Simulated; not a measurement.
# Preparing Ca3Al2N4 (C2/c) as a host crystal

Aim: the runs on the perfect crystal Ca3Al2N4 (C2/c) that a defect calculation needs first.

Calculated with an electronic-structure code; plane-wave PAW DFT, PBEsol; relaxation of the host's cell and atoms; PAW set soft_1, in the first sound run; inputs show where later runs differ.

**1. The structure**

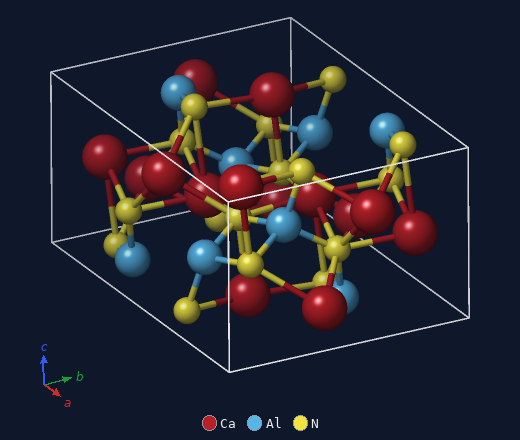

The starting structure, seen from a free direction (calcium red, aluminium blue, nitrogen yellow). This picture shows the conventional cell, with its axes. Some periodic images of atoms are drawn too.

Coordinates:

```xyz
18
Lattice="5.2935 -4.1183 0.0000 5.2935 4.1183 0.0000 -0.2044 0.0000 5.4926" Properties=species:S:1:pos:R:3 pbc="T T T"
Ca    3.9730    2.9847    2.4983
Ca    6.4095   -2.9847    2.9943
Ca    5.2424   -0.8356    1.3731
Ca    5.1401    0.8356    4.1194
Ca    3.8707   -2.9847    5.2446
Ca    6.5118    2.9847    0.2480
Al    3.1089    0.9791    0.4820
Al    7.2736   -0.9791    5.0106
Al    7.3758    0.9791    2.2643
Al    3.0067   -0.9791    3.2283
N     3.7943    2.6271    5.3830
N     3.3766   -0.6022    5.0407
N     6.4860    2.6271    2.8559
N     3.4788    0.6022    2.2944
N     3.8965   -2.6271    2.6367
N     6.9037   -0.6022    3.1982
N     6.5882   -2.6271    0.1096
N     7.0059    0.6022    0.4519
```

**2. Host cell relaxation**

Cell and atoms are relaxed together, until forces and stress fall under their thresholds.

Input file cell/input.yaml:

```yaml
crystal:
  lattice:
    - [5.293473, -4.1183131, 0.0]
    - [5.293473, 4.1183131, 0.0]
    - [-0.2044426, 0.0, 5.492595]
  atoms:
    - { symbol: Ca, position: [0.02168804, 0.74642056, 0.45485505] }
    - { symbol: Ca, position: [0.97831196, 0.25357944, 0.54514495] }
    - { symbol: Ca, position: [0.60144842, 0.39855158, 0.25] }
    - { symbol: Ca, position: [0.39855158, 0.60144842, 0.75] }
    - { symbol: Ca, position: [0.74642056, 0.02168804, 0.95485505] }
    - { symbol: Ca, position: [0.25357944, 0.97831196, 0.04514495] }
    - { symbol: Al, position: [0.17648586, 0.41422068, 0.08774908] }
    - { symbol: Al, position: [0.82351414, 0.58577932, 0.91225092] }
    - { symbol: Al, position: [0.58577932, 0.82351414, 0.41225092] }
    - { symbol: Al, position: [0.41422068, 0.17648586, 0.58774908] }
    - { symbol: "N", position: [0.0583633, 0.69627782, 0.98005368] }
    - { symbol: "N", position: [0.40978035, 0.26354645, 0.91773266] }
    - { symbol: "N", position: [0.30372218, 0.9416367, 0.51994632] }
    - { symbol: "N", position: [0.26354645, 0.40978035, 0.41773266] }
    - { symbol: "N", position: [0.69627782, 0.0583633, 0.48005368] }
    - { symbol: "N", position: [0.73645355, 0.59021965, 0.58226734] }
    - { symbol: "N", position: [0.9416367, 0.30372218, 0.01994632] }
    - { symbol: "N", position: [0.59021965, 0.73645355, 0.08226734] }
basis:
  ecutwfc: 420
  xc_grid: 2
hamiltonian:
  xc: pbesol
  pseudopotentials: { kind: paw, paw: { folder: soft_1 }, xc_functional: pbe }
kpoints:
  mp_grid: { grid: [5, 5, 5] }
scf:
  occupations: { method: fixed }
  max_iter: 100
relax:
  f_tol: 0.005
  max_steps: 60
  cell: {}
output:
  forces: true
  stress: true
checkpoint:
  write: "../cell.run"
  compress: false
  write_wavefunctions: false
  write_every: 100000
```

Run with:

```
dft run input.yaml --threads 4 --pin off --max-ram 7536MiB --backend cpu --events-out ev --progress --plain --runs-dir out
```

Numbers of over 12 decimals in the logs are rounded to 6 here.

The program printed:

```text
[... repeated set-up lines and file paths are left out, and long positions are rounded to six places ...]
Engine: dft, aarch64-unknown-linux-gnu
Pseudopotentials: kind: paw
Pseudopotential: Ca, paw, valence charge 10, recommended cutoff 420 eV (normal), soft_1/Ca.paw
Pseudopotential: Al, paw, valence charge 3, recommended cutoff 420 eV (normal), soft_1/Al.paw
Pseudopotential: N, paw, valence charge 5, recommended cutoff 420 eV (normal), soft_1/N.paw
Functional definition: PBEsol
  exchange = pbesol_x
  correlation = pbesol_c
Crystal: 18 atoms, lattice volume = 239.479 Å³
Basis set: ecut = 420 eV, 4679 PW (Γ), exchange–correlation on 90×90×80 points (8 copies of the dense FFT grid, shifted against one another)
Bands: 74, of which v1, the nominal top of the filled ones, is band 56 counted from 1 (55 counted from 0)
Symmetry: 4 space group operations
Space group: C2/c (ITA 15), of the structure as read, at distance tolerance 6.2e-5 Å
k-points: 39 of 125
Non-local potential: Ca, projectors of the file, l = 0: 3, l = 1: 2, l = 2: 2
Non-local potential: Al, projectors of the file, l = 0: 2, l = 1: 2, l = 2: 1
Non-local potential: N, projectors of the file, l = 0: 2, l = 1: 2, l = 2: 1
PAW form: soft (Blöchl's): semilocal exchange-correlation on the pseudo side does not see the compensation charge
PAW frozen core: Ca, regenerated for the run's functional, and the local potential with it (the file was generated under x = pbe(κ = 0.804, μ = 0.219515), c = pbe(β = 0.066725))
PAW frozen core: Al, regenerated for the run's functional, and the local potential with it (the file was generated under x = pbe(κ = 0.804, μ = 0.219515), c = pbe(β = 0.066725))
PAW frozen core: N, regenerated for the run's functional, and the local potential with it (the file was generated under x = pbe(κ = 0.804, μ = 0.219515), c = pbe(β = 0.066725))
PAW one-centre angular grid: Ca, 110 points (default); XC on 64 Gauss nodes
PAW one-centre angular grid: Al, 110 points (default); XC on 64 Gauss nodes
PAW one-centre angular grid: N, 110 points (default); XC on 64 Gauss nodes
Initial density: superposition of atomic densities (chi_scale 0.1, normalization cell, long waves kept (reshape's long-wave potential 0.11 eV rms))
Initial wavefunctions: pseudopotential atomic-orbital guess
Functional: x = pbesol(κ = 0.804, μ = 0.123457), c = pbesol(β = 0.046)
SCF iter   1: F=—  HF=-15914.588035 eV  |F-HF|=—  |Δ(HF+E_count)|=         —  Δρ=5.70e-2  dr2=1.21e1  ethr=3.10e-3  ⟨swp⟩=5.4  Hψ=9329  notcnv=0  defer=587
preconditioner: auto → Resta (q_TF=auto, 2.404 Å⁻¹)  ε∞=3.5  [insulator: Δε(μ)=2.436 eV  Ē_g=15.223 eV  n_scr=58 (ndim 8)  ℏωp=24.0 eV  f_vac=0.000  ε∞_Penn≈3.5]
SCF iter   2: F=—  HF=-15911.113295 eV  |F-HF|=—  |Δ(HF+E_count)|=    3.47e0  Δρ=3.03e-2  dr2=2.62e0  ethr=3.10e-3  ⟨swp⟩=3.0  Hψ=5498  notcnv=0  defer=595
SCF iter   3: F=—  HF=-15910.411729 eV  |F-HF|=—  |Δ(HF+E_count)|=   7.02e-1  Δρ=1.28e-2  dr2=4.69e-1  ethr=2.33e-3  ⟨swp⟩=4.0  Hψ=4941  notcnv=0  defer=320
automatic band count: iteration 3 solves 67 bands in place of 74: the levels show a gap, and the empty bands left out lie too high to hold charge; the band table lists the bands solved (type scf.n_extra_bands for more)
SCF iter   4: F=—  HF=-15910.335399 eV  |F-HF|=—  |Δ(HF+E_count)|=   7.63e-2  Δρ=4.91e-3  dr2=5.24e-2  ethr=4.19e-4  ⟨swp⟩=2.0  Hψ=4174  notcnv=0  defer=348
SCF iter   5: F=—  HF=-15910.332194 eV  |F-HF|=—  |Δ(HF+E_count)|=   3.20e-3  Δρ=1.32e-3  dr2=3.82e-3  ethr=4.68e-5  ⟨swp⟩=2.0  Hψ=3611  notcnv=0  defer=351
SCF iter   6: F=—  HF=-15910.332444 eV  |F-HF|=—  |Δ(HF+E_count)|=   2.49e-4  Δρ=5.31e-4  dr2=8.06e-4  ethr=3.41e-6  ⟨swp⟩=2.0  Hψ=3736  notcnv=0  defer=351
SCF iter   7: F=—  HF=-15910.332548 eV  |F-HF|=—  |Δ(HF+E_count)|=   1.04e-4  Δρ=1.25e-4  dr2=3.92e-5  ethr=7.20e-7  ⟨swp⟩=2.0  Hψ=3458  notcnv=0  defer=309
SCF iter   8: F=—  HF=-15910.332366 eV  |F-HF|=—  |Δ(HF+E_count)|=   1.82e-4  Δρ=2.83e-5  dr2=1.93e-6  ethr=3.50e-8  ⟨swp⟩=2.5  Hψ=4679  notcnv=0  defer=241
SCF iter   9: F=-15910.332367 eV  HF=-15910.332367 eV  |F-HF|=7.14e-9  |Δ(HF+E_count)|=   9.66e-7  Δρ=4.95e-6  dr2=5.44e-8  ethr=8.93e-11  ⟨swp⟩=3.0  Hψ=10321  notcnv=0
SCF 1 converged in 9 iterations: F = -15910.332367 eV  dr2 = 5.44e-8
  greatest PAW one-centre occupation: 0.995 electrons in one spin orbital (limit 2), on the Ca atom at site 3 (counted from 0), in its partial waves of l = 0
relax step   1: F+E_penalty+E_count = -15910.33236656 eV  Δ(F+E_penalty+E_count) = +0.000e0 eV  max|allowed force component| = 2.419e-1 eV/Å  Δτ_max = 0.0000 Å  P = -1.351 GPa  Ω = 239.479 Å³  (9 SCF iters, dr2 threshold 1.00e-7 eV, accepted)
[... the SCF cycles and remarks between the steps are left out from here to the last step ...]
relax step   2: F+E_penalty+E_count = -15910.35532155 eV  Δ(F+E_penalty+E_count) = -2.295e-2 eV  max|allowed force component| = 1.940e-1 eV/Å  Δτ_max = 0.0296 Å  P = +1.312 GPa  Ω = 233.394 Å³  energy of the carried Pulay correction = +7.279e-3 eV  (7 SCF iters, dr2 threshold 1.80e-6 eV, accepted)
relax step   3: F+E_penalty+E_count = -15910.37585838 eV  Δ(F+E_penalty+E_count) = -2.054e-2 eV  max|allowed force component| = 3.780e-2 eV/Å  Δτ_max = 0.0172 Å  P = +0.221 GPa  Ω = 235.635 Å³  energy of the carried Pulay correction = +4.577e-3 eV  (6 SCF iters, dr2 threshold 1.80e-6 eV, accepted)
relax step   4: F+E_penalty+E_count = -15910.37659221 eV  Δ(F+E_penalty+E_count) = -7.338e-4 eV  max|allowed force component| = 2.815e-2 eV/Å  Δτ_max = 0.0042 Å  P = +0.126 GPa  Ω = 235.724 Å³  energy of the carried Pulay correction = +4.470e-3 eV  (6 SCF iters, dr2 threshold 1.60e-7 eV, accepted)
relax step   5: F+E_penalty+E_count = -15910.37686206 eV  Δ(F+E_penalty+E_count) = -2.698e-4 eV  max|allowed force component| = 1.061e-2 eV/Å  Δτ_max = 0.0046 Å  P = -0.059 GPa  Ω = 235.943 Å³  energy of the carried Pulay correction = +4.207e-3 eV  (6 SCF iters, dr2 threshold 4.95e-8 eV, accepted)
relax step   6: F+E_penalty+E_count = -15910.37701996 eV  Δ(F+E_penalty+E_count) = -1.579e-4 eV  max|allowed force component| = 1.917e-3 eV/Å  Δτ_max = 0.0007 Å  P = +0.007 GPa  Ω = 235.850 Å³  energy of the carried Pulay correction = +4.319e-3 eV  (5 SCF iters, dr2 threshold 2.44e-8 eV, accepted)
Initial wavefunctions: pseudopotential atomic-orbital guess (no wavefunctions were taken with the density)
iter 1 solved again at ethr=4.85e-7 eV; its pass at ethr=3.10e-3 eV (dr2=5.43e-4 eV) is discarded
SCF iter   1: F=—  HF=-15910.373478 eV  |F-HF|=—  |Δ(HF+E_count)|=         —  Δρ=5.14e-5  dr2=8.60e-7  ethr=4.85e-7  ⟨swp⟩=3.0  Hψ=15862  notcnv=0  defer=624
eigensolver tolerance schedule: the retry pair's looser diagonalisation over-reported the residual by 630.78 of it (diagonalisation noise at 0.11 of the residual, at the tolerance the schedule requests for it); [...]
SCF iter   2: F=—  HF=-15910.373238 eV  |F-HF|=—  |Δ(HF+E_count)|=   2.39e-4  Δρ=2.57e-5  dr2=2.30e-7  ethr=7.68e-10  ⟨swp⟩=2.0  Hψ=4460  notcnv=0  defer=596
SCF iter   3: F=—  HF=-15910.373239 eV  |F-HF|=—  |Δ(HF+E_count)|=   4.94e-7  Δρ=8.13e-6  dr2=2.84e-8  ethr=2.05e-10  ⟨swp⟩=2.0  Hψ=3570  notcnv=0  defer=596
SCF iter   4: F=—  HF=-15910.373239 eV  |F-HF|=—  |Δ(HF+E_count)|=   4.66e-8  Δρ=5.32e-7  dr2=2.34e-10  ethr=2.54e-11  ⟨swp⟩=2.0  Hψ=3649  notcnv=0  defer=596
SCF iter   5: F=-15910.373239 eV  HF=-15910.373239 eV  |F-HF|=2.55e-11  |Δ(HF+E_count)|=  1.91e-10  Δρ=1.70e-7  dr2=5.73e-11  ethr=1.00e-12  ⟨swp⟩=4.0  Hψ=8011  notcnv=0
SCF 7 converged in 5 iterations: F = -15910.373239 eV  dr2 = 5.73e-11
relax step   7: F+E_penalty+E_count = -15910.37323889 eV  Δ(F+E_penalty+E_count) = +3.781e-3 eV  max|allowed force component| = 1.855e-3 eV/Å  Δτ_max = 0.0000 Å  P = -0.027 GPa  Ω = 235.850 Å³  stress off target by 4.44e-2 GPa  SCF on the basis re-selected at this cell (its energy is not comparable with the rows above)  (5 SCF iters)
basis re-selected at this cell: Δ(F+E_penalty+E_count) = +3.781e-3 eV, ΔP = -0.034 GPa vs the last step (what re-selecting the basis moved, of the pressure what is left beyond the Pulay correction that the steps carried, after the strain that the cell walked [...]
SCF converged after 5 iterations
Free energy (F): -15910.373239 eV
Harris-Foulkes:  -15910.373239 eV  (|F-HF|=2.55e-11)
Internal energy: -15910.373239 eV  (E = F + TS)
E sigma→0 (E₀):  -15910.373239 eV
Fermi energy:    8.506883 eV
--- Per-component energies (eV) ---
  E_band       = -523.962390
  E_kinetic    = 2665.770890
  E_local      = -5235.052386  (includes V_loc(G=0)·N_el)
  E_nonlocal   = 867.631817
  E_hartree    = 1735.293455
  E_xc         = -1395.193732
  E_vxc        = -1684.748188  (∫ρ·V_xc dr)
  E_paw        = -7873.360886  (= ΣΔE_a)
  E_vpaw       = -608.158091  (= ΣTr[D̂ρ^β])
  E_aug_tail   = 0.006708  (compensation charges beyond the density's cutoff)
  E_ewald      = -6676.483218
  E_core_change = 1.014114  (= ΣΔE_core)
  E_smearing   = -0.000000  (= −TS)
  E_closure    = 0.000000  (closes the sum)
  Σ components = -15910.373239   (vs F -15910.373239, Δ=0.00e0)
--- Forces (eV/Å), atoms counted from 1 ---
  atom   1  Ca     0.00001617     0.00146253     0.00025569
  atom   2  Ca    -0.00001617    -0.00146253    -0.00025569
  atom   3  Ca     0.00000000    -0.00032893     0.00000000
  atom   4  Ca     0.00000000     0.00032893     0.00000000
  atom   5  Ca     0.00001617    -0.00146253     0.00025569
  atom   6  Ca    -0.00001617     0.00146253    -0.00025569
  atom   7  Al    -0.00111850     0.00185500    -0.00120268
  atom   8  Al     0.00111850    -0.00185500     0.00120268
  atom   9  Al     0.00111850     0.00185500     0.00120268
  atom  10  Al    -0.00111850    -0.00185500    -0.00120268
  atom  11  N      0.00010567     0.00043150    -0.00015654
  atom  12  N      0.00009362    -0.00002752     0.00051442
  atom  13  N     -0.00010567     0.00043150     0.00015654
  atom  14  N      0.00009362     0.00002752     0.00051442
  atom  15  N      0.00010567    -0.00043150    -0.00015654
  atom  16  N     -0.00009362    -0.00002752    -0.00051442
  atom  17  N     -0.00010567    -0.00043150     0.00015654
  atom  18  N     -0.00009362     0.00002752    -0.00051442
  max |Σ_I F_I| component: 4.34e-19 eV/Å
--- Stress (GPa, compression-positive) ---
       -0.042726       0.000000       0.006349
        0.000000      -0.018985       0.000000
        0.006348       0.000000      -0.019837
  P = ⅓ Tr σ = -0.0272 GPa (-0.272 kbar)
--- Relaxed structure (6 steps of the walk, 6 accepted, 1 SCFs on fresh bases) ---
  F+E_penalty+E_count = -15910.37323889 eV   max|allowed force component| = 1.855e-3 eV/Å   (the final SCF, on the basis selected at the relaxed cell)
  cell:  # Å, volume = 235.8499 Å³
    - [5.250860, -4.103453, 0.00676893]
    - [5.250860, 4.103453, 0.00676893]
    - [-0.195773, 0.0, 5.472753]
  atoms:
    - { symbol: Ca, position: [0.021910, 0.747054, 0.453990] }
    - { symbol: Ca, position: [0.978090, 0.252946, 0.546010] }
    - { symbol: Ca, position: [0.601474, 0.398526, 0.250000] }
    - { symbol: Ca, position: [0.398526, 0.601474, 0.750000] }
    - { symbol: Ca, position: [0.747054, 0.021910, 0.953990] }
    - { symbol: Ca, position: [0.252946, 0.978090, 0.046010] }
    - { symbol: Al, position: [0.176739, 0.414694, 0.089394] }
    - { symbol: Al, position: [0.823261, 0.585306, 0.910606] }
    - { symbol: Al, position: [0.585306, 0.823261, 0.410606] }
    - { symbol: Al, position: [0.414694, 0.176739, 0.589394] }
    - { symbol: N, position: [0.058752, 0.698945, 0.980506] }
    - { symbol: N, position: [0.413060, 0.262856, 0.921492] }
    - { symbol: N, position: [0.301055, 0.941248, 0.519494] }
    - { symbol: N, position: [0.262856, 0.413060, 0.421492] }
    - { symbol: N, position: [0.698945, 0.058752, 0.480506] }
    - { symbol: N, position: [0.737144, 0.586940, 0.578508] }
    - { symbol: N, position: [0.941248, 0.301055, 0.019494] }
    - { symbol: N, position: [0.586940, 0.737144, 0.078508] }
```

The job ended after 47 s (4 threads of Arm Neoverse V2, shared host; peak memory 0.99 GiB).

The steps of the relaxation:

| step | energy less that of the first step (eV) | largest force component (eV/Å) | pressure (GPa) | volume (Å³) |
| --- | --- | --- | --- | --- |
| 1 | 0.0000 | 0.2419 | -1.35 | 239.48 |
| 2 | -0.0230 | 0.1940 | 1.31 | 233.39 |
| 3 | -0.0435 | 0.0378 | 0.22 | 235.63 |
| 4 | -0.0442 | 0.0282 | 0.13 | 235.72 |
| 5 | -0.0445 | 0.0106 | -0.06 | 235.94 |
| 6 | -0.0447 | 0.0019 | 0.01 | 235.85 |
| 7* | -0.0409 | 0.0019 | -0.03 | 235.85 |

Relaxation steps marked * repeat the geometry before them on a plane-wave basis chosen anew for their cell, so energy and pressure can jump there.

Forces are held to the 4 operations that the run works with; a distortion that breaks them can't arise in this run.

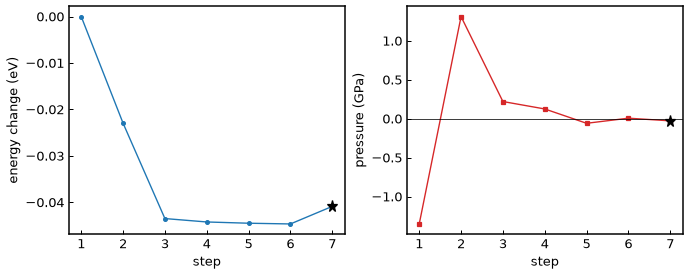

Energy and pressure along the relaxation. Stars mark steps on a basis chosen anew.

| cell as run | before | after | change |
| --- | --- | --- | --- |
| a (Å) | 6.707 | 6.664 | -0.6 % |
| b (Å) | 6.707 | 6.664 | -0.6 % |
| c (Å) | 5.496 | 5.476 | -0.4 % |
| α (°) | 91.68 | 91.56 | -0.1 % |
| β (°) | 91.68 | 91.56 | -0.1 % |
| γ (°) | 75.77 | 76.01 | +0.3 % |
| volume (Å³/atom) | 13.30 | 13.10 | -1.5 % |

The atoms that moved most (Å, as changes of fractional coordinates times the final cell):

| atom | dx | dy | dz | length |
| --- | --- | --- | --- | --- |
| N12 | 0.013 | -0.016 | 0.021 | 0.029 |
| N18 | -0.013 | 0.016 | -0.021 | 0.029 |
| N16 | -0.013 | -0.016 | -0.021 | 0.029 |
| N14 | 0.013 | 0.016 | 0.021 | 0.029 |
| N17 | -0.016 | -0.009 | -0.002 | 0.019 |
| N13 | -0.016 | 0.009 | -0.002 | 0.019 |
| N11 | 0.016 | 0.009 | 0.002 | 0.019 |
| N15 | 0.016 | -0.009 | 0.002 | 0.019 |

The relaxed structure:

```xyz
18
Lattice="5.2509 -4.1035 0.0068 5.2509 4.1035 0.0068 -0.1958 0.0000 5.4728" Properties=species:S:1:pos:R:3 pbc="T T T"
Ca    3.9488    2.9756    2.4898
Ca    6.3571   -2.9756    2.9965
Ca    5.2019   -0.8328    1.3750
Ca    5.1040    0.8328    4.1113
Ca    3.8510   -2.9756    5.2262
Ca    6.4550    2.9756    0.2601
Al    3.0880    0.9764    0.4932
Al    7.2179   -0.9764    4.9931
Al    7.3158    0.9764    2.2567
Al    2.9901   -0.9764    3.2296
N     3.7866    2.6270    5.3712
N     3.3687   -0.6164    5.0477
N     6.4215    2.6270    2.8515
N     3.4666    0.6164    2.3113
N     3.8845   -2.6270    2.6348
N     6.8393   -0.6164    3.1750
N     6.5193   -2.6270    0.1151
N     6.9372    0.6164    0.4386
```

Numbers from this step:

```
pressure : -0.02718 GPa
```

The relaxation ends with a largest force component of 0.0019 eV/Å and a pressure of -0.03 GPa.

(Continued in part 2 of 4.)

[Logs are printed without paths, hosts, clocks, repeated set-up lines and the standing remarks that a program may print on its own settings, such as how far it seeks lower states.]

[Hosts, paths, dates, database ids (printed as entryN), source tags and the programs' standing remarks are cut or masked in the printed files.]

[Runs of the host that timed out are not shown.]

[For some hosts the program warned that the k-mesh of the response run may be too coarse for force constants and the static dielectric constant; such warnings are not always shown.]
